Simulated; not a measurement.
# The complex V_Zn-H1 in ZnSe (F-43m) at charge 0, part 2 of 2

Wanted: the geometry of V_Zn-H1 at charge 0 in ZnSe (F-43m), and the states that it brings. We take a cell of 64 host atoms with 1 Zn taken out and 1 H put in.

Plane-wave PAW DFT, LDA; relaxation and single points of a defect supercell.

So far: The starting structure; Relaxing the atoms, LDA.

**2. Relaxing the atoms, LDA (continued)**

Level of this step: plane-wave PAW DFT, LDA; relaxation of all atoms of a defect supercell.

Relaxation path:

| step | energy less that of the first step (eV) | largest force component (eV/Å) |
| --- | --- | --- |
| 1 | 0.0000 | 0.9537 |
| 2 | -0.8010 | 0.3466 |
| 3 | -0.9581 | 0.0794 |
| 4 | -0.9636 | 0.0324 |
| 5 | -0.9639 | 0.0082 |

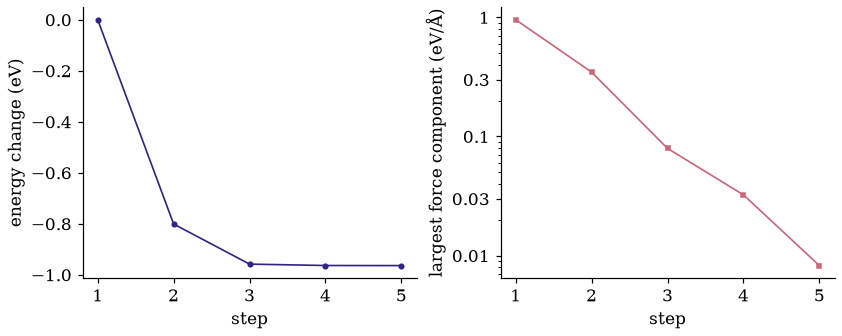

Energy and largest force along the relaxation.

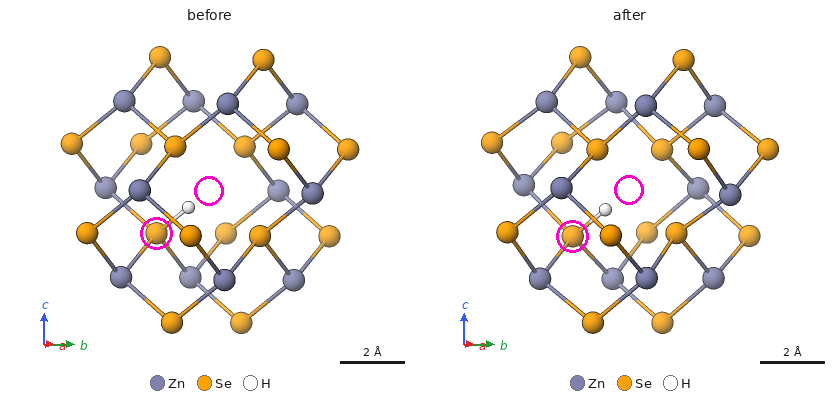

Before and after: the atoms that start within 5 Å of the centre. Se8, which moves most, is ringed if it is among them. A ring with no atom in it marks the empty centre.

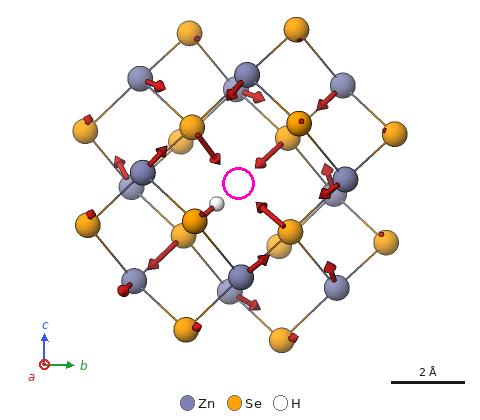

Displacements in the relaxation from the typed sites near the centre, exaggerated, the mean shift taken out; the longest in the cell stands for 0.17 Å. A ring marks the centre wherever it is empty.

The atoms that moved most (Å, from the sites as typed, ahead of the random displacement, the mean shift of all atoms taken out):

| atom | dx | dy | dz | length |
| --- | --- | --- | --- | --- |
| Se8 | -0.098 | -0.098 | 0.098 | 0.169 |
| Se46 | -0.100 | -0.100 | -0.091 | 0.169 |
| Se53 | -0.100 | 0.091 | 0.099 | 0.168 |
| Se31 | 0.091 | -0.100 | 0.099 | 0.167 |
| H64 | -0.074 | -0.076 | 0.080 | 0.133 |
| Zn19 | -0.043 | -0.043 | -0.087 | 0.106 |
| Zn58 | -0.066 | -0.066 | 0.049 | 0.105 |
| Zn42 | 0.077 | -0.031 | -0.065 | 0.105 |

The largest force component ends at 0.0082 eV/Å, within the tolerance of 0.01 eV/Å. The energy fell by 0.96 eV, counted from the randomly displaced start.

Neighbours of the ideal centre at the end:

| atom | distance (Å) |
| --- | --- |
| H64 | 1.083 |
| Se31 | 2.236 |
| Se46 | 2.244 |
| Se53 | 2.245 |
| Se8 | 2.582 |
| Zn57 | 3.838 |
| Zn58 | 3.843 |
| Zn59 | 3.843 |
| Zn27 | 3.863 |
| Zn28 | 3.863 |
| Zn50 | 3.869 |
| Zn42 | 3.869 |
| Zn51 | 3.874 |
| Zn44 | 3.875 |

Neighbours of the added atoms: H64: Se8 1.50, Se46 2.79, Se53 2.79 Å.

**3. Single point**

The relaxed structure is kept and the sampling changed to a 2×2×2 shifted mesh. This run also reports how far each state near the gap is spread, and the spin density at the nuclei.

The sampling is now a 2×2×2 shifted mesh.

q0_M1.point/input.yaml

```yaml
crystal:
  checkpoint: "../q0_M1.relax_smeared.run"
  host: checkpoint
basis:
  ecutwfc: 420
  xc_grid: 2
hamiltonian:
  xc: lda
kpoints:
  mp_grid: { grid: [2, 2, 2], shift: [0.5, 0.5, 0.5] }
magnetization:
  spin_polarized: true
  initial_magnetization: 1
  spin_locking: { lock_magnetization: hard }
scf:
  occupations: { method: fermi_dirac, width: 0.01 }
  max_iter: 100
output:
  forces: true
  eigenvalues: true
  charged_corrections:
    epsilon: 7.35
    static_epsilon: 9.84
    defect_position: [0.5, 0.5, 0.5]
  eigenstates: { localisation: true }
  populations: true
  efg: {}
  band_densities: [{ bands: [v1, v1] }, { bands: [c1, c1] }]
  write_density: true
  write_potential: true
  volumetric_format: npy
  elf: true
checkpoint:
  write: "../q0_M1.point.run"
  compress: false
  write_wavefunctions: false
  write_every: 100000
```

Started as:

```
> dft run input.yaml --threads 4 --pin off --max-ram 14131MiB --backend cpu --events-out ev --progress --plain --runs-dir out
```

Numbers of over 12 decimals in the logs are rounded to 6 here.

The log of the run:

```text
[...]
crystal.checkpoint: the structure is that of <dir>, a `relax` run, at its step 5: its result, under lda at a charge of 0 e; 64 atoms read, 0 with a starting moment; no density is read with it (checkpoint.read); crystal.structure_sha256 for this input is
[...]
Crystal: 64 atoms, lattice volume = 1379.774 Å³
Basis set: ecut = 420 eV, 27081 PW (Γ), exchange–correlation on 150×150×150 points (8 copies of the dense FFT grid, shifted against one another)
Bands: 532, of which v1, the nominal top of the filled ones, is band 443 counted from 1 (442 counted from 0)
Symmetry: 1 space group operations
[...]
k-points: 4 of 8 (time reversal used)
[...]
Starting moments: Σ|m| = 1 μB on 64 of 64 sites
[...]
SCF iter   1: F=—  HF=-272965.414724 eV  |F-HF|=—  |Δ(HF+E_count)|=         —  Δρ=2.73e-2 (↑2.63e-2 ↓2.73e-2)  dr2=3.05e1  dr2_m=3.93e-2  M=1.000 μB ∫|m|=1.031 μB  β_m=0.30  ethr=3.10e-3  ⟨swp⟩=6.0  Hψ=16544  notcnv=0  defer=38
[...]
SCF iter  12: F=-272954.073428 eV  HF=-272954.073428 eV  |F-HF|=6.54e-8  |Δ(HF+E_count)|=   4.20e-8  Δρ=1.17e-6 (↑1.17e-6 ↓1.15e-6)  dr2=5.52e-8  dr2_m=1.66e-11  M=1.000 μB ∫|m|=1.063 μB  ethr=1.13e-11  ⟨swp⟩=15.0  Hψ=37396  notcnv=0
SCF 1 converged in 12 iterations: F = -272954.073428 eV  dr2 = 5.52e-8
[...]
SCF converged after 12 iterations
[...]
Magnetization: 1.0000 μB (443.0000 up, 442.0000 down)
Absolute magnetization: 1.0301 μB (∫|ρ↑−ρ↓|, with the PAW one-centre terms)
[...]
Per-site moments (μB) at R_I (Å): [(0.00281679, 0.992732), (0.00283062, 0.990658), (0.00282418, 0.990589), [... 61 left out ...]
Free energy (F): -272954.073428 eV
[...]
Internal energy: -272954.067212 eV  (E = F + TS)
E sigma→0 (E₀):  -272954.070320 eV
Entropy (-TS):   -0.006215 eV (-0.097 meV/atom)
Fermi energy:    6.975270 (↑ 8.155994, ↓ 6.971715) eV
[...]
--- Forces (eV/Å), atoms counted from 1 ---
  atom   1  Zn     0.00333178     0.00269460    -0.00427192
  atom   2  Zn     0.01434346    -0.00273960     0.00417848
  [... 5 atoms left out ...]
  atom   8  Se    -0.03149993    -0.03116222     0.03068814
  [... 18 atoms left out ...]
  atom  27  Zn    -0.02339956     0.02051911     0.03922851
  atom  28  Zn    -0.02477628    -0.03943788    -0.02213611
  [... 2 atoms left out ...]
  atom  31  Se     0.06526879    -0.02517215     0.02759034
  [... 14 atoms left out ...]
  atom  46  Se    -0.02459795    -0.02429354    -0.06550653
  [... 6 atoms left out ...]
  atom  53  Se    -0.02532606     0.06498792     0.02718212
  [... 3 atoms left out ...]
  atom  57  Zn     0.02387135     0.01936711    -0.02035263
  atom  58  Zn     0.02036039     0.01950311    -0.02270529
  atom  59  Zn     0.01892798     0.02287785    -0.02064004
  [... 4 atoms left out ...]
  atom  64  H      0.06684451     0.06743068    -0.06919946
  max |Σ_I F_I| component: 5.10e-6 eV/Å
--- PAW observables at the nuclei: V_zz in 10²¹ V/m², potentials from the cell's mean, atoms counted from 1 ---
  [... 14 lines on atoms farther from the defect left out ...]
  atom   8  Se V_zz =   +20.245554   η = 0.0003   by run symmetry: allowed
            electrostatic potential = -4709.249086 V   contact ρ = 261619.252194 e/Å³   contact ρ_s (e/Å³): all electrons -0.012956, valence -0.021807
  [... 36 lines on atoms farther from the defect left out ...]
  atom  27  Zn V_zz =    -2.392115   η = 0.1866   by run symmetry: allowed
[...]
atom  28  Zn V_zz =    -2.405876   η = 0.1896   by run symmetry: allowed
[...]
atom  31  Se V_zz =    -7.093719   η = 0.3350   by run symmetry: allowed
[...]
atom  46  Se V_zz =    -7.098902   η = 0.3345   by run symmetry: allowed
[...]
atom  53  Se V_zz =    -7.095522   η = 0.3339   by run symmetry: allowed
[...]
atom  57  Zn V_zz =    -2.601228   η = 0.1288   by run symmetry: allowed
[...]
atom  58  Zn V_zz =    -2.602530   η = 0.1322   by run symmetry: allowed
[...]
atom  59  Zn V_zz =    -2.597264   η = 0.1328   by run symmetry: allowed
[...]
atom  64  H  V_zz =    +1.338356   η = 0.0004   by run symmetry: allowed
[...]
--- Band table (eV; the first three rows and the last of 8) ---
[...]
[... further k-points left out ...]
--- Löwdin populations: 64 sites ---
  site symbol       q [e]    m [muB]
     0     Zn     10.7623     0.0011
     1     Zn     10.7629     0.0010
  [... 5 atoms left out ...]
     7     Se     16.5968     0.0142
  [... 18 atoms left out ...]
    26     Zn     10.7689     0.0025
    27     Zn     10.7688     0.0025
  [... 2 atoms left out ...]
    30     Se     16.9320     0.1007
  [... 14 atoms left out ...]
    45     Se     16.9320     0.0998
  [... 6 atoms left out ...]
    52     Se     16.9320     0.1006
  [... 3 atoms left out ...]
    56     Zn     10.7675     0.0018
    57     Zn     10.7676     0.0018
    58     Zn     10.7675     0.0018
  [... 4 atoms left out ...]
    63      H      0.8521    -0.0004
  spilling = 0.007372 (of n_electrons = 885.000000)
--- Band densities, each state counted as filled ---
  window                                       electrons  max residual (eV)  cut levels
  bands: [v1, v1]                    1.000000 + 1.000000             9.6e-9           2
  bands: [c1, c1]                    1.000000 + 1.000000             7.3e-5           0
```

The job ended after 11 min (4 threads of Arm Neoverse V2, shared host; peak memory 8.2 GiB; 45 min of CPU time).

Reading the cycles: dr2 is the Hartree energy of the density residual (eV), the measure of convergence; HF is the Harris–Foulkes estimate of the energy, which meets the free energy F at convergence.

Under LDA at a 2×2×2 shifted mesh the largest force component on this structure is 0.07 eV/Å.

From eigenstates.tsv, first k-point; energies on the run's zero. The participation number counts the atoms that a state is spread over, of 64; bands count from 0.

| spin | band | energy (eV) | occupation | participation | largest share on | share |
| --- | --- | --- | --- | --- | --- | --- |
| down | 435 | 6.246 | 1.00 | 40.3 | Se40 | 0.06 |
| down | 436 | 6.330 | 1.00 | 32.7 | Se22 | 0.08 |
| down | 437 | 6.330 | 1.00 | 32.7 | Se13 | 0.07 |
| down | 438 | 6.527 | 1.00 | 42.6 | Se24 | 0.04 |
| down | 439 | 6.624 | 1.00 | 28.9 | Se46 | 0.12 |
| down | 440 | 6.624 | 1.00 | 28.9 | Se31 | 0.10 |
| down | 441 | 6.988 | 0.16 | 27.0 | Se46 | 0.13 |
| down | 442 | 6.989 | 0.15 | 26.9 | Se31 | 0.11 |
| down | 443 | 9.365 | 0.00 | 61.2 | Zn19 | 0.02 |
| down | 444 | 9.622 | 0.00 | 59.3 | Zn2 | 0.03 |
| down | 445 | 10.122 | 0.00 | 56.1 | Zn1 | 0.03 |
| up | 437 | 6.306 | 1.00 | 33.3 | Se13 | 0.07 |
| up | 438 | 6.507 | 1.00 | 42.7 | Se24 | 0.04 |
| up | 439 | 6.590 | 1.00 | 28.3 | Se46 | 0.13 |
| up | 440 | 6.590 | 1.00 | 28.3 | Se31 | 0.10 |
| up | 441 | 6.950 | 1.00 | 31.4 | Se46 | 0.11 |
| up | 442 | 6.950 | 1.00 | 31.3 | Se31 | 0.09 |
| up | 443 | 9.358 | 0.00 | 61.4 | Zn19 | 0.02 |
| up | 444 | 9.616 | 0.00 | 59.5 | Zn2 | 0.03 |
| up | 445 | 10.116 | 0.00 | 56.2 | Zn1 | 0.03 |
| up | 446 | 10.175 | 0.00 | 59.6 | Zn36 | 0.03 |
| up | 447 | 10.175 | 0.00 | 59.6 | Zn35 | 0.03 |

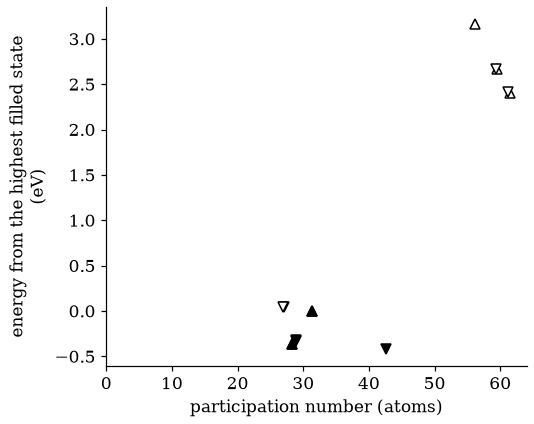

States next to the filling edge at the first k-point: energy against spread. Filled marks are occupied, open marks empty; triangles up and down are the spins.

Valence electrons by atom (Löwdin), nearest atoms first, with the excess over far atoms of the same element, which can also hold differences between inequivalent host sites (the log counts sites from 0):

| atom | distance from the centre (Å) | electrons | excess |
| --- | --- | --- | --- |
| H64 | 1.08 | 0.852 | - |
| Se31 | 2.24 | 16.932 | -0.084 |
| Se46 | 2.24 | 16.932 | -0.084 |
| Se53 | 2.24 | 16.932 | -0.084 |
| Se8 | 2.58 | 16.597 | -0.419 |
| Zn57 | 3.84 | 10.768 | 0.005 |
| Zn58 | 3.84 | 10.768 | 0.005 |
| Zn59 | 3.84 | 10.768 | 0.005 |

The largest moments in the atoms' spheres: Se31 0.05, Se53 0.05, Se46 0.05, Se29 0.02, Se55 0.02, Se30 0.02 μB.

Isotropic hyperfine couplings from the contact spin densities (Fermi contact term with core polarisation, no dipolar part), the largest:

| atom | isotope | distance from the centre (Å) | contact spin density (e/Å³) | A (MHz) |
| --- | --- | --- | --- | --- |
| Se31 | 77Se | 2.24 | 0.276 | 35.0 |
| Se53 | 77Se | 2.24 | 0.276 | 35.0 |
| Se46 | 77Se | 2.24 | 0.273 | 34.6 |
| Zn57 | 67Zn | 3.84 | -0.0758 | -3.1 |
| Zn59 | 67Zn | 3.84 | -0.0758 | -3.1 |
| Zn58 | 67Zn | 3.84 | -0.0754 | -3.1 |
| Zn17 | 67Zn | 7.85 | -0.0595 | -2.5 |
| Zn9 | 67Zn | 7.85 | -0.0593 | -2.5 |
| Zn33 | 67Zn | 7.85 | -0.0593 | -2.5 |
| Zn28 | 67Zn | 3.86 | -0.0590 | -2.5 |

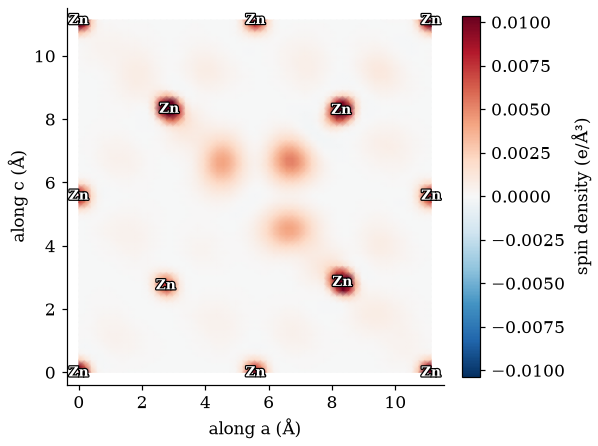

Spin density in the ac plane at fractional y = 0.500, through the centre, with atoms of Zn within 0.45 Å of it.

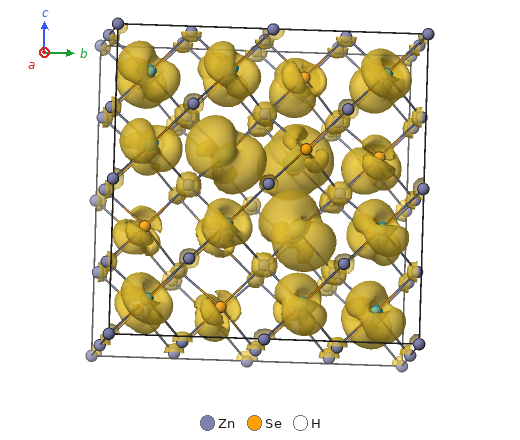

Surfaces of spin density = ±0.0031 e/Å³, which hold about 50 % of the integral of its size. The two colours are the two signs. Bonds to atoms that aren't drawn are left out.

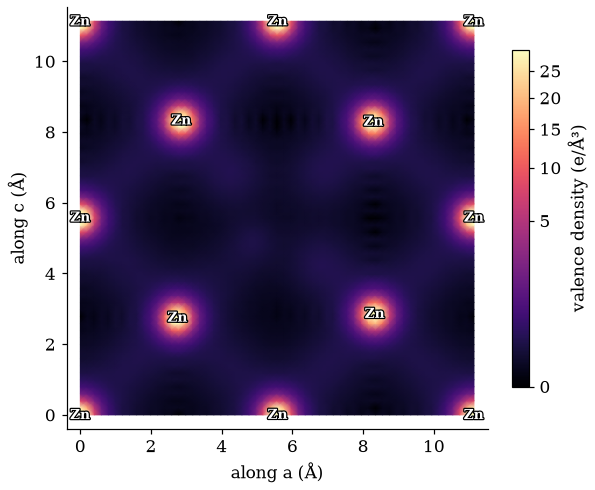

Valence density in the ac plane at fractional y = 0.500, through the centre, with atoms of Zn within 0.45 Å of it. It is the smooth field of the valence electrons, not physical close to the nuclei. The colour scale is stretched toward low values.

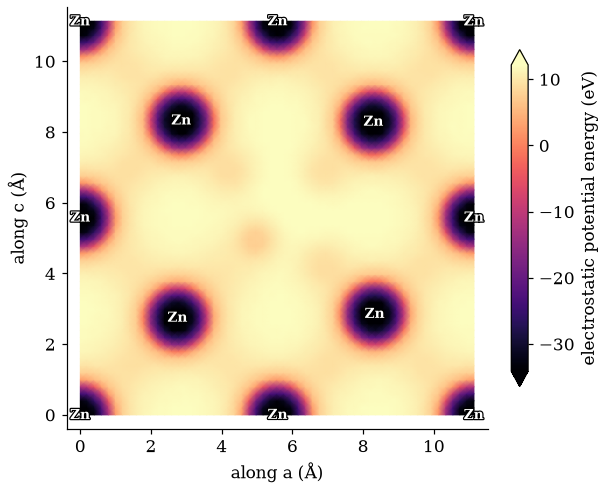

Electrostatic potential energy in the ac plane at fractional y = 0.500, through the centre, with atoms of Zn within 0.45 Å of it. With pseudopotentials it is smooth inside the atoms' cores, unlike the true potential.

From the caveats of place-levels on the LDA run of this state at a 2×2×2 shifted mesh, each cut to its opening words:

- charge 0 (1 μB): its displacements don't fall off away from the defect: farther atoms stand 0.017 Å off the host's places

**4. Outcome**

```
charge                                                                 : 0
total moment                                                           : 1.00 μB, locked in the input
energy gained in the first finished relaxation of this state as set up : 0.96 eV, from the start as set up
largest displacement from the places given at the start                : 0.17 Å
atoms nearest to the centre                                            : H 1.08, Se 2.24, Se 2.24, Se 2.24, Se 2.58, Zn 3.84, Zn 3.84, Zn 3.84, Zn 3.86, Zn 3.86, Zn 3.87, Zn 3.87, Zn 3.87, Zn 3.87 Å
states at the filling edge                                             : filled in part
largest moment in an atom's sphere                                     : 0.05 μB on Se31; 2 others come within a tenth of that
```

**Reading.** At charge 0 the cell relaxes by 0.96 eV from its start (a figure that depends in part on that start) in its first finished relaxation; after the last one (LDA) atoms stand up to 0.17 Å from the places given at the start. place-levels (LDA) holds charge 0 at 1 μB, and puts (0/−1) at 0.11 eV above the valence top, with a gap of 1.25 eV. The energy fell by 0.964 eV from the randomly displaced start; against the sites as typed, Se8 ends farthest off, by 0.17 Å, once the mean shift is taken out. Under LDA at a 2×2×2 shifted mesh, some levels at the filling edge are filled in part, under a smearing of 0.01 eV. Under LDA the spin or a carrier reads as spread out; as far as it is, those hyperfine couplings shrink as the cell grows and aren't those of a centre alone. Keep in mind: LDA makes the gap too small and tends to spread out bound carriers.

[Logs are printed without paths, hosts, clocks, repeated set-up lines and the standing remarks that a program may print on its own settings, such as how far it seeks lower states.]

[Hosts, paths, dates, database ids (printed as entryN), source tags and the programs' standing remarks are cut or masked in the printed files.]

[A defect's name tells the site on which it was built; relaxed atoms can leave that site.]

[For some hosts the program warned that the k-mesh of the response run may be too coarse for force constants and the static dielectric constant; such warnings are not shown here.]
